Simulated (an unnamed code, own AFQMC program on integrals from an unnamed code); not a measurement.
# BSi− (singlet): AFQMC on the coupled-cluster ladder, aug-cc-pVDZ

Aim: compute BSi− (singlet) with auxiliary-field quantum Monte Carlo on the same integrals as coupled cluster, and set the energies side by side.

Program: unnamed code, Gaussian basis, and an in-house AFQMC program on its integrals; all values are calculated. Level of theory: aug-cc-pVDZ, frozen cores. These are calculated values, not measurements.

To be run: PBE (unrestricted); r2SCAN (unrestricted); PBE0 (unrestricted); B3LYP (unrestricted); wB97M-V (unrestricted); B2PLYP (unrestricted); CCSD(T) on RHF; CCSDT(Q) on RHF; CCSD(T) on RHF; CCSD(T) on RHF; Phaseless AFQMC, single-determinant trial on RHF; UHF; CCSD(T) on UHF; CCSDT(Q) on UHF; Phaseless AFQMC, CISD trial on UHF; Phaseless AFQMC, single-determinant trial on UHF; Free-projection AFQMC, CISD trial on UHF.

2 further runs of the same task are left out: 2 that didn't finish.

### Step 1. The system

The geometry is a PBE0/def2-TZVPD stationary point (not a proven minimum).

2 atoms, charge -1, spin multiplicity 1.

Atoms are counted from 1 here; the program's logs count them from 0.

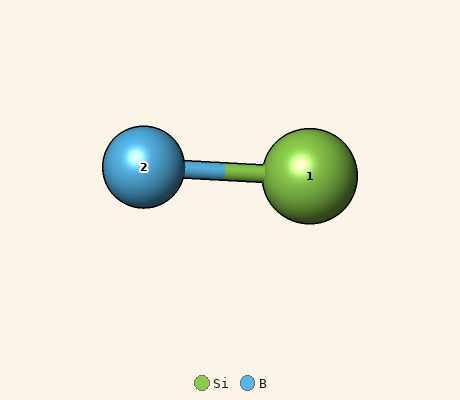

The structure; silicon green, boron blue; atoms are numbered from 1 in the order of the file.

Geometry (Å):

```xyz
2
BSi
Si    0.0000    0.0000    0.0000
B     0.0000    0.0000    1.7853
```

### Step 2. PBE (unrestricted)

in.yaml reads:

```yaml
crystal:
  periodic: [false, false, false]
  atoms:
    - {symbol: Si, position_ang: [0.000000, 0.000000, 0.000000]}
    - {symbol: B, position_ang: [0.000000, 0.000000, 1.785300]}
basis:
  gaussian: {orbitals: aug-cc-pVDZ}
total_charge: -1
magnetization: {spin_polarized: true, initial_magnetization: 0}
hamiltonian: {xc: {name: PBE}}
output: {orbitals: {seedname: orbitals}}
```

Started as:

```sh
dft run in.yaml --threads 1 --pin off --events-out ev --progress --plain --max-ram 1843MiB
```

What it wrote:

```text
Functional definition: PBE
  name "PBE"
  cite "Perdew, Burke & Ernzerhof, Phys. Rev. Lett. 77, 3865 (1996) doi:10.1103/PhysRevLett.77.3865"
  parent pbe
  parameter kappa = 0.804
  parameter beta = 0.06672455060314922
  exchange = pbe_x(kappa = kappa, mu = beta*pi^2/3)
  correlation = pbe_c(beta = beta)
508 factors; their error is unknown
mean field evaluation 1: about -8543.0358 eV, gradient 1.3e1 eV
mean field evaluation 2: about -8525.5630 eV, gradient 3.9e1 eV
mean field evaluation 4: about -8542.3024 eV, gradient 9.3e0 eV
mean field evaluation 8: about -8544.3835 eV, gradient 1.0e-5 eV
mean field evaluation 16: about -8544.4662 eV, gradient 6.8e-1 eV
mean field evaluation 32: about -8544.7289 eV, gradient 4.4e-3 eV
mean field evaluation 64: about -8544.7287 eV, gradient 6.1e-4 eV
mean field evaluation 96: about -8543.0352 eV, gradient 8.9e0 eV
mean field evaluation 128: about -8544.3859 eV, gradient 5.4e-2 eV
mean field evaluation 160: about -8543.9949 eV, gradient 7.0e-1 eV
mean field evaluation 192: about -8542.3349 eV, gradient 1.9e0 eV
mean field evaluation 224: about -8544.7153 eV, gradient 7.0e-1 eV
mean field -8544.72891728 eV, -314.0129958849 hartree, gradient 5.0e-6 eV, S^2 0.998732; 20 other end points of the search recorded, 0 dependent functions left out
reference -8544.72894980 eV, -314.0129970797 hartree; 10, 10 occupied and 40, 40 virtual orbitals, 508 factors
Total energy: -8544.72894980 eV, -314.0129970797 hartree
```

It took 15 s on 1 thread of Arm Neoverse V1, shared host.

From the report: ⟨S²⟩ of the determinant 0.999 (pure singlet: 0.00). The determinant is far from a pure spin state, so its energy mixes those of several spin states (harmless only where they are near-degenerate, as at dissociation).

### Step 3. r2SCAN (unrestricted)

in.yaml: that of step 2 with these lines changed.

```diff
@@ -9,3 +9,2 @@
 magnetization: {spin_polarized: true, initial_magnetization: 0}
-hamiltonian: {xc: {name: PBE}}
-output: {orbitals: {seedname: orbitals}}
+hamiltonian: {xc: {name: r2SCAN}}
```

The command is unchanged.

What it wrote (excerpt; [...] marks lines left out):

```text
Functional definition: r2SCAN
  name "r2SCAN"
  cite "Furness, Kaplan, Ning, Perdew & Sun, J. Phys. Chem. Lett. 11, 8208 (2020) doi:10.1021/acs.jpclett.0c02405"
  cite "Furness, Kaplan, Ning, Perdew & Sun, J. Phys. Chem. Lett. 11, 9248 (2020) doi:10.1021/acs.jpclett.0c03077"
  parent r2scan
[...]
508 factors; their error is unknown
[...]
mean field -8548.67401976 eV, -314.1579757268 hartree, gradient 1.5e-6 eV, S^2 1.030164; 18 other end points of the search recorded, 0 dependent functions left out
reference -8548.67407272 eV, -314.1579776732 hartree; 10, 10 occupied and 40, 40 virtual orbitals, 508 factors
Total energy: -8548.67407272 eV, -314.1579776732 hartree
```

It took 26 s on 1 thread of Arm Neoverse V1, shared host.

From the report: ⟨S²⟩ of the determinant 1.030 (pure singlet: 0.00). The determinant is far from a pure spin state, so its energy mixes those of several spin states (harmless only where they are near-degenerate, as at dissociation).

### Step 4. PBE0 (unrestricted)

in.yaml: that of step 3 with these lines changed.

```diff
@@ -9,2 +9,3 @@
 magnetization: {spin_polarized: true, initial_magnetization: 0}
-hamiltonian: {xc: {name: r2SCAN}}
+hamiltonian: {xc: {name: PBE0}}
+output: {orbitals: {seedname: orbitals}}
```

Launched as before.

What it wrote (excerpt; [...] marks lines left out):

```text
Functional definition: PBE0
  name "PBE0"
  cite "Adamo & Barone, J. Chem. Phys. 110, 6158 (1999) doi:10.1063/1.478522"
  cite "Perdew, Burke & Ernzerhof, Phys. Rev. Lett. 77, 3865 (1996) doi:10.1103/PhysRevLett.77.3865"
  parent pbe
[...]
510 factors; integrals over basis functions are off by at most 1.1e-3 eV
[...]
mean field -8545.46118904 eV, -314.0399063755 hartree, gradient 1.2e-6 eV, S^2 1.022751; 13 other end points of the search recorded, 0 dependent functions left out
reference -8545.46121455 eV, -314.0399073129 hartree; 10, 10 occupied and 40, 40 virtual orbitals, 510 factors
Total energy: -8545.46121455 eV, -314.0399073129 hartree
```

Run time: 9.5 s. Hardware: 1 thread of Arm Neoverse V1, shared host.

From the report: ⟨S²⟩ of the determinant 1.023 (pure singlet: 0.00). The determinant is far from a pure spin state, so its energy mixes those of several spin states (harmless only where they are near-degenerate, as at dissociation).

### Step 5. B3LYP (unrestricted)

in.yaml: that of step 4 with these lines changed.

```diff
@@ -9,3 +9,2 @@
 magnetization: {spin_polarized: true, initial_magnetization: 0}
-hamiltonian: {xc: {name: PBE0}}
-output: {orbitals: {seedname: orbitals}}
+hamiltonian: {xc: {name: B3LYP}}
```

Launched as before.

What it wrote (excerpt; [...] marks lines left out):

```text
Functional definition: B3LYP
  name "B3LYP"
  cite "Stephens, Devlin, Chabalowski & Frisch, J. Phys. Chem. 98, 11623 (1994) doi:10.1021/j100096a001"
  cite "Becke, Phys. Rev. A 38, 3098 (1988) doi:10.1103/PhysRevA.38.3098"
  cite "Lee, Yang & Parr, Phys. Rev. B 37, 785 (1988) doi:10.1103/PhysRevB.37.785"
  cite "Vosko, Wilk & Nusair, Can. J. Phys. 58, 1200 (1980) doi:10.1139/p80-159"
[...]
510 factors; integrals over basis functions are off by at most 1.1e-3 eV
[...]
mean field -8550.36370707 eV, -314.2200705902 hartree, gradient 1.4e-6 eV, S^2 1.013892; 15 other end points of the search recorded, 0 dependent functions left out
reference -8550.36386875 eV, -314.2200765319 hartree; 10, 10 occupied and 40, 40 virtual orbitals, 510 factors
Total energy: -8550.36386875 eV, -314.2200765319 hartree
```

Run time: 9.5 s. Hardware: 1 thread of Arm Neoverse V1, shared host.

From the report: ⟨S²⟩ of the determinant 1.014 (pure singlet: 0.00). The determinant is far from a pure spin state, so its energy mixes those of several spin states (harmless only where they are near-degenerate, as at dissociation).

### Step 6. wB97M-V (unrestricted)

in.yaml: that of step 5 with these lines changed.

```diff
@@ -9,2 +9,3 @@
 magnetization: {spin_polarized: true, initial_magnetization: 0}
-hamiltonian: {xc: {name: B3LYP}}
+hamiltonian: {xc: {name: wB97M-V}}
+output: {orbitals: {seedname: orbitals}}
```

Same command.

What it wrote (excerpt; [...] marks lines left out):

```text
Functional definition: wB97M-V
  name "wB97M-V"
  cite "Mardirossian & Head-Gordon, J. Chem. Phys. 144, 214110 (2016) doi:10.1063/1.4952647"
  cite "Becke, J. Chem. Phys. 107, 8554 (1997) doi:10.1063/1.475007"
  cite "Vydrov & Van Voorhis, J. Chem. Phys. 133, 244103 (2010) doi:10.1063/1.3521275"
  # Of w^i u^j: cxij and so on, Table III.
[...]
  gx(w, u) = 1 - cx + cx01*u + cx10*w
  gss(w, u) = css00 + css04*u^4 + css10*w + css20*w^2 + css43*w^4*u^3
  gos(w, u) = cos00 + cos10*w + (cos20 + cos21*u)*w^2 + (cos60 + cos61*u)*w^6
[...]
      + integral(e_c_pw_mod_opposite_spin*gos(b97_w_opposite, b97_u_opposite)) + vv10(b, c)
508 factors; their error is unknown
245 factors; integrals over basis functions are off by at most 4.3e-6 eV
[...]
mean field -8548.76843268 eV, -314.1614453376 hartree, gradient 6.9e-6 eV, S^2 1.012479; 8 other end points of the search recorded, 0 dependent functions left out
reference -8548.76846110 eV, -314.1614463819 hartree; 10, 10 occupied and 40, 40 virtual orbitals, 508 factors
Total energy: -8548.76846110 eV, -314.1614463819 hartree
```

Wall time 23 s (1 thread of Arm Neoverse V1, shared host).

From the report: ⟨S²⟩ of the determinant 1.012 (pure singlet: 0.00). The determinant is far from a pure spin state, so its energy mixes those of several spin states (harmless only where they are near-degenerate, as at dissociation).

### Step 7. B2PLYP (unrestricted)

in.yaml: that of step 6 with these lines changed.

```diff
@@ -9,3 +9,3 @@
 magnetization: {spin_polarized: true, initial_magnetization: 0}
-hamiltonian: {xc: {name: wB97M-V}}
-output: {orbitals: {seedname: orbitals}}
+hamiltonian: {xc: {name: B2PLYP}}
+correlation: {electrons: outside_noble_gas}
```

The command is unchanged.

What it wrote (excerpt; [...] marks lines left out):

```text
Functional definition: B2PLYP
  name "B2PLYP"
  cite "Grimme, J. Chem. Phys. 124, 034108 (2006) doi:10.1063/1.2148954"
  cite "Becke, Phys. Rev. A 38, 3098 (1988) doi:10.1103/PhysRevA.38.3098"
  cite "Lee, Yang & Parr, Phys. Rev. B 37, 785 (1988) doi:10.1103/PhysRevB.37.785"
[...]
510 factors; integrals over basis functions are off by at most 1.1e-3 eV
[...]
mean field -8544.04295356 eV, -313.9877871832 hartree, gradient 1.5e-6 eV, S^2 1.040411; 14 other end points of the search recorded, 0 dependent functions left out
6 core orbitals not correlated: weight in the atoms' cores, before any rotation towards them, 1.000 or more for the frozen orbitals, at most 0.000 for the correlated occupied ones
reference -8544.04305562 eV, -313.9877909335 hartree; 4, 4 occupied and 40, 40 virtual orbitals, 510 factors
second order -5.38970568 eV of doubles, -0.00000000 eV of singles
Total energy: -8545.49827615 eV, -314.0412693017 hartree
```

Wall time 9 s (1 thread of Arm Neoverse V1, shared host).

From the report: ⟨S²⟩ of the determinant 1.040 (pure singlet: 0.00). The determinant is far from a pure spin state, so its energy mixes those of several spin states (harmless only where they are near-degenerate, as at dissociation).

### Step 8. CCSD(T) on RHF

in.yaml reads:

```yaml
crystal:
  periodic: [false, false, false]
  atoms:
    - {symbol: Si, position_ang: [0.000000, 0.000000, 0.000000]}
    - {symbol: B, position_ang: [0.000000, 0.000000, 1.785300]}
basis:
  gaussian: {orbitals: aug-cc-pVDZ}
total_charge: -1
magnetization: {spin_polarized: false}
correlation: {method: ccsd_t, electrons: outside_noble_gas, hamiltonian_folder: ham}
```

Same command.

What it wrote (excerpt; [...] marks lines left out):

```text
Functional definition: HF
  name "HF"
  cite "Fock, Z. Phys. 61, 126 (1930) doi:10.1007/BF01340294"
  parent pbe
[...]
510 factors; integrals over basis functions are off by at most 1.1e-3 eV
[...]
mean field -8528.53303713 eV, -313.4178082673 hartree, gradient 2.0e-6 eV, S^2 0.000000; 15 other end points of the search recorded, 0 dependent functions left out; unrestricted orbitals would lower it
[...]
determinant -8528.53303713 eV, -313.4178082673 hartree, with singles and doubles -8534.07866436 eV, -313.6216063089 hartree
determinant -8528.45853028 eV, -313.4150701908 hartree, with singles and doubles -8533.52132416 eV, -313.6011244345 hartree
determinant -8528.35585699 eV, -313.4112970171 hartree, with singles and doubles -8534.36741945 eV, -313.6322178626 hartree
determinant -8522.00244611 eV, -313.1778134738 hartree, with singles and doubles -8527.14963379 eV, -313.3669691321 hartree
determinant -8519.61303644 eV, -313.0900042881 hartree, with no singles and doubles
determinant -8528.53303713 eV, -313.4178082673 hartree, with singles and doubles -8534.41632192 eV, -313.6340149954 hartree
determinant -8528.35585699 eV, -313.4112970171 hartree, with singles and doubles -8534.36459160 eV, -313.6321139412 hartree
[...]
unrestricted determinant -8530.02624704 eV, -313.4726827194 hartree, S^2 1.3332
6 core orbitals not correlated: weight in the atoms' cores, before any rotation towards them, 1.000 or more for the frozen orbitals, at most 0.000 for the correlated occupied ones
reference -8528.35585699 eV, -313.4112970171 hartree; 4, 4 occupied and 40, 40 virtual orbitals, 510 factors
second order -5.57777897 eV of doubles, -0.00000000 eV of singles
cycle   1  -6.00873836 eV  change   -3.7e-6 eV  update   3.6e-6
perturbative correction -0.57165288 eV, -0.0210078560 hartree
Total energy: -8534.93624823 eV, -313.6531219349 hartree
```

Run time: 4.7 s. Hardware: 1 thread of Arm Neoverse V1, shared host.

From the report: correlation -6.5804 eV; T1 0.046; largest double amplitude 0.09.

This run also writes the integrals to the folder ham.

### Step 9. CCSDT(Q) on RHF

in.yaml: that of step 8 with these lines changed.

```diff
@@ -9,2 +9,2 @@
 magnetization: {spin_polarized: false}
-correlation: {method: ccsd_t, electrons: outside_noble_gas, hamiltonian_folder: ham}
+correlation: {method: ccsdt_q, electrons: outside_noble_gas}
```

The command is unchanged.

What it wrote (excerpt; [...] marks lines left out):

```text
Functional definition: HF
  name "HF"
  cite "Fock, Z. Phys. 61, 126 (1930) doi:10.1007/BF01340294"
  parent pbe
[...]
842 factors; integrals over basis functions are off by at most 2.3e-7 eV
[...]
mean field -8528.53304363 eV, -313.4178085060 hartree, gradient 2.0e-6 eV, S^2 0.000000; 17 other end points of the search recorded, 0 dependent functions left out; unrestricted orbitals would lower it
[...]
determinant -8528.53304363 eV, -313.4178085060 hartree, with singles and doubles -8534.07867268 eV, -313.6216066148 hartree
determinant -8528.45853605 eV, -313.4150704031 hartree, with singles and doubles -8533.52132939 eV, -313.6011246266 hartree
determinant -8528.35586441 eV, -313.4112972897 hartree, with singles and doubles -8534.36742412 eV, -313.6322180346 hartree
[...]
determinant -8519.06526522 eV, -313.0698740670 hartree, with no singles and doubles
determinant -8528.53304363 eV, -313.4178085060 hartree, with singles and doubles -8534.41632586 eV, -313.6340151402 hartree
determinant -8528.35586441 eV, -313.4112972897 hartree, with singles and doubles -8534.36459547 eV, -313.6321140833 hartree
[...]
unrestricted determinant -8530.02625446 eV, -313.4726829918 hartree, S^2 1.3331
6 core orbitals not correlated: weight in the atoms' cores, before any rotation towards them, 1.000 or more for the frozen orbitals, at most 0.000 for the correlated occupied ones
reference -8528.35586441 eV, -313.4112972897 hartree; 4, 4 occupied and 40, 40 virtual orbitals, 842 factors
second order -5.57778075 eV of doubles, -0.00000000 eV of singles
cycle   1  -5.47623964 eV  change    1.0e-1 eV  update   1.7e-1
[...]
cycle  23  -6.59731041 eV  change   -7.3e-8 eV  update   2.5e-7
perturbative correction -0.07890729 eV, -0.0028997896 hartree
Total energy: -8535.03208211 eV, -313.6566437649 hartree
```

It took 14 s on 1 thread of Arm Neoverse V1, shared host.

From the report: correlation -6.6762 eV; T1 0.051; largest double amplitude 0.10.

### Step 10. CCSD(T) on RHF

in.yaml reads:

```yaml
crystal:
  periodic: [false, false, false]
  atoms:
    - {symbol: Si, position_ang: [0.000000, 0.000000, 0.000000]}
    - {symbol: B, position_ang: [0.000000, 0.000000, 1.785300]}
basis:
  gaussian: {orbitals: "def2-TZVPPD.json"}
total_charge: -1
magnetization: {spin_polarized: false}
correlation: {method: ccsd_t, electrons: outside_noble_gas}
```

The command is unchanged.

What it wrote (excerpt; [...] marks lines left out):

```text
Functional definition: HF
  name "HF"
  cite "Fock, Z. Phys. 61, 126 (1930) doi:10.1007/BF01340294"
  parent pbe
[...]
511 factors; integrals over basis functions are off by at most 9.4e-4 eV
[...]
mean field -8528.64768921 eV, -313.4220216534 hartree, gradient 1.3e-6 eV, S^2 0.000000; 18 other end points of the search recorded, 0 dependent functions left out; unrestricted orbitals would lower it
[...]
determinant -8528.64768921 eV, -313.4220216534 hartree, with singles and doubles -8534.91179117 eV, -313.6522231545 hartree
determinant -8528.59366164 eV, -313.4200361768 hartree, with singles and doubles -8534.44728903 eV, -313.6351530156 hartree
determinant -8528.43840765 eV, -313.4143306979 hartree, with singles and doubles -8535.20550546 eV, -313.6630169556 hartree
[...]
determinant -8521.93377344 eV, -313.1752897997 hartree, with singles and doubles -8527.79815725 eV, -313.3908019299 hartree
determinant -8528.64768921 eV, -313.4220216534 hartree, with singles and doubles -8535.15501019 eV, -313.6611612888 hartree
determinant -8528.43840765 eV, -313.4143306979 hartree, with singles and doubles -8535.10098278 eV, -313.6591758181 hartree
[...]
unrestricted determinant -8530.18513340 eV, -313.4785216854 hartree, S^2 1.3610
6 core orbitals not correlated: weight in the atoms' cores, before any rotation towards them, 1.000 or more for the frozen orbitals, at most 0.000 for the correlated occupied ones
reference -8528.43840765 eV, -313.4143306979 hartree; 4, 4 occupied and 75, 75 virtual orbitals, 511 factors
second order -6.31790296 eV of doubles, -0.00000000 eV of singles
cycle   1  -6.66257774 eV  change   -2.6e-6 eV  update   2.6e-6
perturbative correction -0.66678757 eV, -0.0245039912 hartree
Total energy: -8535.76777296 eV, -313.6836799052 hartree
```

Wall time 14 s (1 thread of Arm Neoverse V1, shared host).

From the report: correlation -7.3294 eV; T1 0.045; largest double amplitude 0.07.

### Step 11. CCSD(T) on RHF

in.yaml: that of step 10 with these lines changed.

```diff
@@ -6,3 +6,3 @@
 basis:
-  gaussian: {orbitals: "def2-TZVPPD.json"}
+  gaussian: {orbitals: "def2-QZVPPD.json"}
 total_charge: -1
```

Same command.

What it wrote (excerpt; [...] marks lines left out):

```text
Functional definition: HF
  name "HF"
  cite "Fock, Z. Phys. 61, 126 (1930) doi:10.1007/BF01340294"
  parent pbe
[...]
832 factors; integrals over basis functions are off by at most 1.0e-3 eV
[...]
mean field -8528.92512040 eV, -313.4322170616 hartree, gradient 1.0e-6 eV, S^2 0.000000; 16 other end points of the search recorded, 0 dependent functions left out; unrestricted orbitals would lower it
[...]
determinant -8528.92512040 eV, -313.4322170616 hartree, with singles and doubles -8535.54200170 eV, -313.6753829644 hartree
determinant -8528.86385461 eV, -313.4299655855 hartree, with singles and doubles -8535.04631159 eV, -313.6571666886 hartree
determinant -8528.73618506 eV, -313.4252738159 hartree, with singles and doubles -8535.80894041 eV, -313.6851927808 hartree
[...]
determinant -8522.33367749 eV, -313.1899860024 hartree, with singles and doubles -8528.40514015 eV, -313.4131081398 hartree
determinant -8528.92512040 eV, -313.4322170616 hartree, with singles and doubles -8535.65454948 eV, -313.6795190188 hartree
determinant -8528.73618506 eV, -313.4252738159 hartree, with singles and doubles -8535.60107576 eV, -313.6775538959 hartree
[...]
unrestricted determinant -8530.46258270 eV, -313.4887177591 hartree, S^2 1.3534
6 core orbitals not correlated: weight in the atoms' cores, before any rotation towards them, 1.000 or more for the frozen orbitals, at most 0.000 for the correlated occupied ones
reference -8528.73618506 eV, -313.4252738159 hartree; 4, 4 occupied and 129, 129 virtual orbitals, 832 factors
second order -6.64446966 eV of doubles, -0.00000000 eV of singles
cycle   1  -6.86488917 eV  change    1.5e-6 eV  update   2.6e-6
perturbative correction -0.70488156 eV, -0.0259039197 hartree
Total energy: -8536.30595579 eV, -313.7034577594 hartree
```

It took 61 s on 1 thread of Arm Neoverse V1, shared host; peak memory 0.74 GiB.

From the report: correlation -7.5698 eV; T1 0.045; largest double amplitude 0.07.

(Continued in part 2 of 2.)
